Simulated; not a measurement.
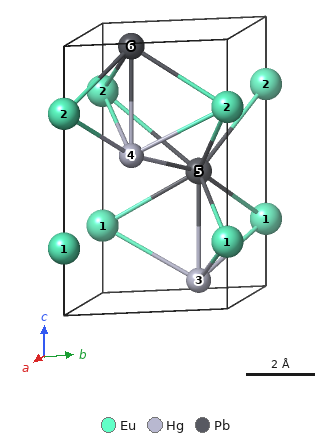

The input geometry (ball-and-stick view of the cell of the calculation, seen slightly off an axis; atoms are numbered from 1 in the order of the input). An atom can appear more than once, as a periodic image.

# Run report: EuHgPb, single-point calculation (part 1 of 2)

EuHgPb (6 atoms in the cell), computed with DFT r2SCAN, scalar-relativistic, plane waves, PAW, spin-polarised.

The structure derives from a Materials Project entry. Figures and captions count atoms from 1; the log counts them from 0 in places.

### The program's output
```
Eu: projections on atomic orbitals take those of the free atom [Kr 4d10] 4f7 5s2 5p6 5d0 6s2, of charge +0.00 (hamiltonian.pseudopotentials.projection_atoms); the dataset's partial waves leave at most 1.0e-3 of an orbital's norm unspanned inside its sphere
Engine: dft, x86_64-unknown-linux-gnu
Pseudopotentials: kind: paw
Pseudopotential: Eu, paw, valence charge 17, recommended cutoff 500 eV (meta_gga), Eu.paw
Pseudopotential: Hg, paw, valence charge 20, recommended cutoff 500 eV (meta_gga), Hg.paw
Pseudopotential: Pb, paw, valence charge 14, recommended cutoff 500 eV (meta_gga), Pb.paw
Functional definition: r2SCAN
  parameter k0 = 0.174
  parameter k1 = 0.065
  parameter a1 = 4.9479
  exchange = r2scan_x(k0 = k0, k1 = k1, a1 = a1)
  correlation = r2scan_c
Crystal: 6 atoms, lattice volume = 177.348 Å³
Basis set: ecut = 500 eV, 4523 PW (Γ), exchange–correlation on 160×160×240 points (64 copies of the dense FFT grid, shifted against one another)
Bands: 70, of which v1, the nominal top of the filled ones, is band 51 counted from 1 (50 counted from 0)
Symmetry: 12 space group operations
Space group: P63mc (ITA 186), of the structure as read, at distance tolerance 5.6e-5 Å
Magnetic group: BNS 186.203 (UNI 1433), of the structure as read, at distance tolerance 5.6e-5 Å
k-points: 14 of 72
Non-local potential: Eu, projectors of the file, l = 0: 3, l = 1: 2, l = 2: 2, l = 3: 3
Non-local potential: Hg, projectors of the file, l = 0: 3, l = 1: 2, l = 2: 2, l = 3: 1
Non-local potential: Pb, projectors of the file, l = 0: 2, l = 1: 2, l = 2: 2, l = 3: 2
PAW form: soft (Blöchl's): semilocal exchange-correlation on the pseudo side does not see the compensation charge
PAW frozen core: Eu, regenerated for the run's functional (the file was generated under x = pbe(κ = 0.804, μ = 0.2195149727645171), c = pbe(β = 0.06672455060314922))
PAW frozen core: Hg, regenerated for the run's functional (the file was generated under x = pbe(κ = 0.804, μ = 0.2195149727645171), c = pbe(β = 0.06672455060314922))
PAW frozen core: Pb, regenerated for the run's functional (the file was generated under x = pbe(κ = 0.804, μ = 0.2195149727645171), c = pbe(β = 0.06672455060314922))
PAW one-centre angular grid: Eu, 2702 points (default); XC on 160 Gauss nodes
PAW one-centre angular grid: Hg, 590 points (default); XC on 160 Gauss nodes
PAW one-centre angular grid: Pb, 590 points (default); XC on 160 Gauss nodes
Initial density: superposition of atomic densities (chi_scale 0.1, normalization cell)
Starting moments: Σ|m| = 14 μB on 2 of 6 sites
Initial wavefunctions: pseudopotential atomic-orbital guess
Functional: x = r2scan, c = r2scan; τ floored in thin density (d = 2e-4 eV/Å³)
SCF iter   1: F=-69055.304386 eV  HF=-69054.234494 eV  |F-HF|=1.07e0  |Δ(HF+E_count)|=         —  Δρ=2.20e-1 (↑2.20e-1 ↓1.64e-1)  dr2=8.91e0  dr2_τ=6.38e-1  dr2_m=5.94e1  M=14.485 μB ∫|m|=15.045 μB  β_m=1.00  ethr=3.10e-3  ⟨swp⟩=6.5  Hψ=7400  notcnv=0
preconditioner: auto → Kerker (q_TF=auto, 2.488 Å⁻¹)  [metal: Δε(μ)=0.042 eV  Ē_g=12.352 eV  σ=0.100 eV  W_gap=0.23  n_scr=36 (ndim 8)  ℏωp=25.2 eV  f_vac=0.000  D(μ)=1.93/eV (n_scr^D=2)]
spin=Collinear: Kerker preconditioning applied to the charge; magnetization (m = ρ↑ − ρ↓) channel mixes plain (no charge-response kernel on spin).
SCF iter   2: F=-69058.700036 eV  HF=-69038.805615 eV  |F-HF|=1.99e1  |Δ(HF+E_count)|=    1.54e1  Δρ=4.59e-2 (↑4.59e-2 ↓2.16e-2)  dr2=2.61e0  dr2_τ=1.21e-1  dr2_m=1.58e0  M=14.167 μB ∫|m|=14.659 μB  β_m=1.00  ethr=3.10e-3  ⟨swp⟩=3.6  Hψ=4969  notcnv=0  defer=171  κ⁻¹=1.0e0(r=1)
preconditioner: auto → Resta (q_TF=auto, 2.488 Å⁻¹)  ε∞=4.8  [insulator: Δε(μ)=0.104 eV  Ē_g=12.981 eV  σ=0.100 eV  W_gap=0.53  n_scr=36 (ndim 8)  ℏωp=25.2 eV  f_vac=0.000  D(μ)=0.87/eV (n_scr^D=2)  ε∞_Penn≈4.8]
spin=Collinear: Resta preconditioning applied to the charge; magnetization (m = ρ↑ − ρ↓) channel mixes plain (no charge-response kernel on spin).
SCF iter   3: F=-69059.816560 eV  HF=-69044.644756 eV  |F-HF|=1.52e1  |Δ(HF+E_count)|=    5.84e0  Δρ=6.11e-3 (↑6.11e-3 ↓5.07e-3)  dr2=2.41e-1  dr2_τ=7.86e-3  dr2_m=4.16e-3  M=14.039 μB ∫|m|=14.388 μB  β_m=1.00  ethr=2.56e-3  ⟨swp⟩=4.4  Hψ=4506  notcnv=0  defer=202  κ⁻¹=1.1e-2(r=2)
SCF iter   4: F=-69060.517618 eV  HF=-69052.585884 eV  |F-HF|=7.93e0  |Δ(HF+E_count)|=    7.94e0  Δρ=7.82e-3 (↑7.82e-3 ↓4.42e-3)  dr2=2.75e-1  dr2_τ=8.71e-3  dr2_m=1.10e-2  M=14.104 μB ∫|m|=14.444 μB  β_m=1.00  ethr=2.36e-4  ⟨swp⟩=2.5  Hψ=3740  notcnv=0  defer=205  κ⁻¹=3.5e-3(r=3)
SCF iter   5: F=-69060.989837 eV  HF=-69057.407631 eV  |F-HF|=3.58e0  |Δ(HF+E_count)|=    4.82e0  Δρ=4.16e-3 (↑3.03e-3 ↓4.16e-3)  dr2=9.28e-2  dr2_τ=5.32e-3  dr2_m=4.75e-3  M=14.077 μB ∫|m|=14.378 μB  β_m=1.00  ethr=2.36e-4  ⟨swp⟩=3.4  Hψ=3961  notcnv=0  defer=209  κ⁻¹=4.3e-4(r=4)
SCF iter   6: F=-69058.517514 eV  HF=-69059.443588 eV  |F-HF|=9.26e-1  |Δ(HF+E_count)|=    2.04e0  Δρ=3.94e-2 (↑3.94e-2 ↓1.11e-3)  dr2=2.56e0  dr2_τ=4.47e-3  dr2_m=6.38e-1  M=13.843 μB ∫|m|=13.957 μB  β_m=0.30  ethr=9.10e-5  ⟨swp⟩=4.4  Hψ=5042  notcnv=0  defer=218  κ⁻¹=6.0e-5(r=5)
SCF iter   7: F=-69061.192723 eV  HF=-69060.115435 eV  |F-HF|=1.08e0  |Δ(HF+E_count)|=   6.72e-1  Δρ=4.83e-3 (↑4.83e-3 ↓2.93e-3)  dr2=7.70e-2  dr2_τ=6.54e-3  dr2_m=4.81e-3  M=13.981 μB ∫|m|=14.246 μB  β_m=1.00  ethr=9.10e-5  ⟨swp⟩=3.8  Hψ=3980  notcnv=0  defer=216  κ⁻¹=1.5e-5(r=6)
SCF iter   8: F=-69061.303340 eV  HF=-69060.779082 eV  |F-HF|=5.24e-1  |Δ(HF+E_count)|=   6.64e-1  Δρ=4.11e-3 (↑4.11e-3 ↓1.63e-3)  dr2=1.41e-2  dr2_τ=1.50e-3  dr2_m=1.25e-2  M=14.057 μB ∫|m|=14.340 μB  β_m=1.00  ethr=7.55e-5  ⟨swp⟩=2.7  Hψ=3838  notcnv=0  defer=215  κ⁻¹=1.3e-5(r=7)
SCF iter   9: F=-69061.333487 eV  HF=-69061.039525 eV  |F-HF|=2.94e-1  |Δ(HF+E_count)|=   2.60e-1  Δρ=9.84e-4 (↑9.84e-4 ↓7.36e-4)  dr2=3.55e-3  dr2_τ=2.05e-4  dr2_m=3.05e-4  M=14.040 μB ∫|m|=14.318 μB  β_m=1.00  ethr=1.38e-5  ⟨swp⟩=2.8  Hψ=3406  notcnv=0  defer=213  κ⁻¹=6.3e-6(r=8)
SCF iter  10: F=-69061.347270 eV  HF=-69061.210755 eV  |F-HF|=1.37e-1  |Δ(HF+E_count)|=   1.71e-1  Δρ=6.46e-4 (↑6.46e-4 ↓5.67e-4)  dr2=6.11e-5  dr2_τ=1.77e-4  dr2_m=5.73e-4  M=14.025 μB ∫|m|=14.299 μB  β_m=1.20  ethr=3.48e-6  ⟨swp⟩=2.8  Hψ=3390  notcnv=0  defer=211
Mixer restart at iter 10: flushing history
spin-set hold released at iteration 10 (site moments contracting): the magnetisation degrees of freedom join the quasi-Newton model from the next iteration; the mixer history was flushed
SCF iter  11: F=-69061.353378 eV  HF=-69061.289940 eV  |F-HF|=6.34e-2  |Δ(HF+E_count)|=   7.92e-2  Δρ=5.49e-4 (↑5.49e-4 ↓3.05e-4)  dr2=9.23e-4  dr2_τ=7.32e-5  dr2_m=5.79e-5  M=14.035 μB ∫|m|=14.308 μB  β_m=1.20  ethr=5.99e-8  ⟨swp⟩=3.1  Hψ=4275  notcnv=0  defer=211  κ⁻¹=1.0e0(r=1)
SCF iter  12: F=-69061.354594 eV  HF=-69061.304533 eV  |F-HF|=5.01e-2  |Δ(HF+E_count)|=   1.46e-2  Δρ=3.72e-4 (↑2.53e-4 ↓3.72e-4)  dr2=4.43e-4  dr2_τ=4.31e-5  dr2_m=3.46e-5  M=14.033 μB ∫|m|=14.306 μB  β_m=1.20  ethr=5.99e-8  ⟨swp⟩=2.5  Hψ=3040  notcnv=0  defer=211  κ⁻¹=1.8e-2(r=2)
SCF iter  13: F=-69061.357311 eV  HF=-69061.343043 eV  |F-HF|=1.43e-2  |Δ(HF+E_count)|=   3.85e-2  Δρ=2.06e-4 (↑1.26e-4 ↓2.06e-4)  dr2=9.35e-5  dr2_τ=1.67e-5  dr2_m=2.16e-5  M=14.032 μB ∫|m|=14.302 μB  β_m=1.20  ethr=5.99e-8  ⟨swp⟩=3.2  Hψ=4206  notcnv=0  defer=212  κ⁻¹=1.4e-2(r=3)
SCF iter  14: F=-69061.358320 eV  HF=-69061.358255 eV  |F-HF|=6.57e-5  |Δ(HF+E_count)|=   1.52e-2  Δρ=7.60e-5 (↑7.60e-5 ↓4.31e-5)  dr2=1.65e-5  dr2_τ=2.47e-7  dr2_m=1.01e-6  M=14.030 μB ∫|m|=14.299 μB  β_m=1.20  ethr=5.99e-8  ⟨swp⟩=3.2  Hψ=4279  notcnv=0  defer=211  κ⁻¹=3.4e-4(r=4)
SCF iter  15: F=-69061.358319 eV  HF=-69061.357790 eV  |F-HF|=5.29e-4  |Δ(HF+E_count)|=   4.65e-4  Δρ=2.58e-5 (↑2.42e-5 ↓2.58e-5)  dr2=4.04e-6  dr2_τ=2.27e-7  dr2_m=2.90e-7  M=14.030 μB ∫|m|=14.299 μB  β_m=1.20  ethr=1.61e-8  ⟨swp⟩=3.0  Hψ=3940  notcnv=0  defer=211  κ⁻¹=1.7e-4(r=5)
SCF iter  16: F=-69061.358349 eV  HF=-69061.358284 eV  |F-HF|=6.51e-5  |Δ(HF+E_count)|=   4.94e-4  Δρ=1.84e-5 (↑1.84e-5 ↓1.45e-5)  dr2=8.46e-7  dr2_τ=6.80e-8  dr2_m=3.22e-7  M=14.030 μB ∫|m|=14.299 μB  β_m=1.20  ethr=3.96e-9  ⟨swp⟩=3.0  Hψ=3248  notcnv=0  defer=211  κ⁻¹=1.0e-4(r=6)
SCF iter  17: F=-69061.358351 eV  HF=-69061.358298 eV  |F-HF|=5.32e-5  |Δ(HF+E_count)|=   1.41e-5  Δρ=2.52e-5 (↑2.52e-5 ↓8.68e-6)  dr2=1.97e-6  dr2_τ=2.30e-8  dr2_m=1.22e-7  M=14.030 μB ∫|m|=14.298 μB  β_m=1.20  ethr=8.29e-10  ⟨swp⟩=3.1  Hψ=4041  notcnv=0  defer=211  κ⁻¹=2.4e-5(r=7)
SCF iter  18: F=-69061.358355 eV  HF=-69061.358339 eV  |F-HF|=1.59e-5  |Δ(HF+E_count)|=   4.09e-5  Δρ=5.84e-6 (↑5.84e-6 ↓3.74e-6)  dr2=1.52e-8  dr2_τ=9.17e-9  dr2_m=3.37e-8  M=14.030 μB ∫|m|=14.298 μB  β_m=1.20  ethr=9.80e-11  ⟨swp⟩=12.8  Hψ=11843  notcnv=0  κ⁻¹=3.0e-6(r=8)
SCF iter  19: F=-69061.358355 eV  HF=-69061.358350 eV  |F-HF|=4.98e-6  |Δ(HF+E_count)|=   1.17e-5  Δρ=5.65e-6 (↑5.65e-6 ↓1.99e-6)  dr2=2.53e-8  dr2_τ=2.54e-9  dr2_m=2.24e-8  M=14.030 μB ∫|m|=14.299 μB  β_m=1.20  ethr=1.49e-11  ⟨swp⟩=5.1  Hψ=6943  notcnv=0  κ⁻¹=6.1e-6(r=8)
SCF iter  20: F=-69061.358356 eV  HF=-69061.358354 eV  |F-HF|=1.22e-6  |Δ(HF+E_count)|=   4.03e-6  Δρ=3.56e-6 (↑3.56e-6 ↓1.11e-6)  dr2=1.28e-8  dr2_τ=6.96e-10  dr2_m=8.24e-9  M=14.030 μB ∫|m|=14.299 μB  β_m=1.20  ethr=1.49e-11  ⟨swp⟩=5.0  Hψ=7076  notcnv=0  κ⁻¹=1.3e-6(r=8)
SCF iter  21: F=-69061.358356 eV  HF=-69061.358355 eV  |F-HF|=3.49e-7  |Δ(HF+E_count)|=   9.33e-7  Δρ=1.41e-6 (↑1.41e-6 ↓6.40e-7)  dr2=1.78e-9  dr2_τ=1.97e-10  dr2_m=1.53e-9  M=14.030 μB ∫|m|=14.299 μB  β_m=1.20  ethr=1.25e-11  ⟨swp⟩=4.1  Hψ=5514  notcnv=0  κ⁻¹=5.3e-7(r=8)
SCF iter  22: F=-69061.358356 eV  HF=-69061.358356 eV  |F-HF|=1.82e-9  |Δ(HF+E_count)|=   3.70e-7  Δρ=3.68e-7 (↑3.68e-7 ↓1.28e-7)  dr2=1.62e-10  dr2_τ=7.42e-12  dr2_m=7.28e-11  M=14.030 μB ∫|m|=14.299 μB  ethr=1.75e-12  ⟨swp⟩=4.6  Hψ=6223  notcnv=0
SCF 1 converged in 22 iterations: F = -69061.358356 eV  dr2 = 1.62e-10
  greatest PAW one-centre occupation: 1.001 electrons in one spin orbital (limit 2), on the Hg atom at site 3 (counted from 0), in its partial waves of l = 0
```

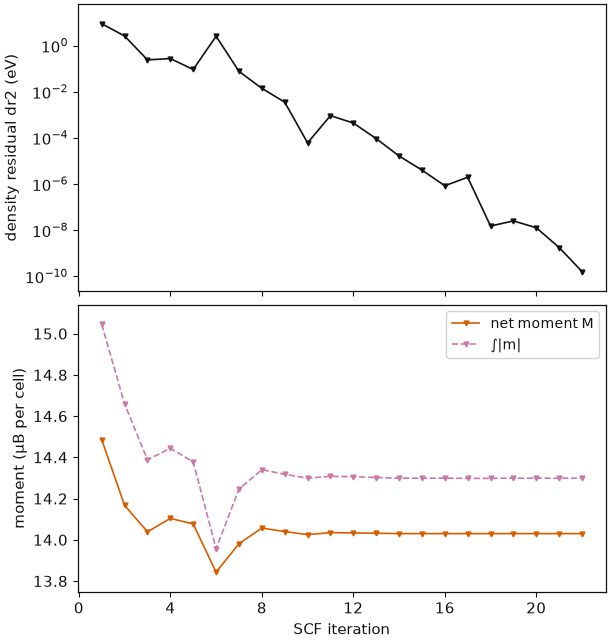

Convergence of the self-consistent field: density residual dr2 and magnetic moment against the SCF iteration. The residual falls unevenly and jumps up by a factor of two or more 3 times on the way down. The net moment goes from 14.5 to 14.0 μB per cell.

```
this state was not tested for a lower state beside it, because the mixer in use, unlike msr1, does not test its closes by its own steps (another_mixer; see scf.mixing.algorithm and scf.lower_state_search)
SCF converged after 22 iterations
Magnetization: 14.0300 μB (58.0150 up, 43.9850 down)
Absolute magnetization: 14.3088 μB (∫|ρ↑−ρ↓|, with the PAW one-centre terms)
Spin contamination: 0.0578 ħ² per cell (⟨S²⟩ above its minimum at these occupations)
Per-site moments (μB) at R_I (Å): [(6.903990190210669, 1.359540663803599), (6.903990190210674, 1.3595406638035994), (-0.007649498356068217, 1.2419959542885004), (-0.007649498356068116, 1.2419959542885004), (-0.026206745604017288, 1.2419959542885004), (-0.026206745604016694, 1.2419959542885004)]
Free energy (F): -69061.358356 eV
Harris-Foulkes:  -69061.358356 eV  (|F-HF|=1.82e-9)
Internal energy: -69061.351316 eV  (E = F + TS)
E sigma→0 (E₀):  -69061.354836 eV
Entropy (-TS):   -0.007040 eV (-1.173 meV/atom)
Fermi energy:    12.169916 eV
```

Time and hardware: a run of the r2SCAN single point behind this (6 atoms in its input) took 27 s (wall time) on 8 threads of Arm Neoverse V1, with a peak memory of 1.5 GiB. Command: `dft run input.yaml --threads 8 --pin off --max-ram 14336MiB --backend cpu --events-out ev --progress --plain --runs-dir out`. The host was shared with other jobs. The program was a development build.
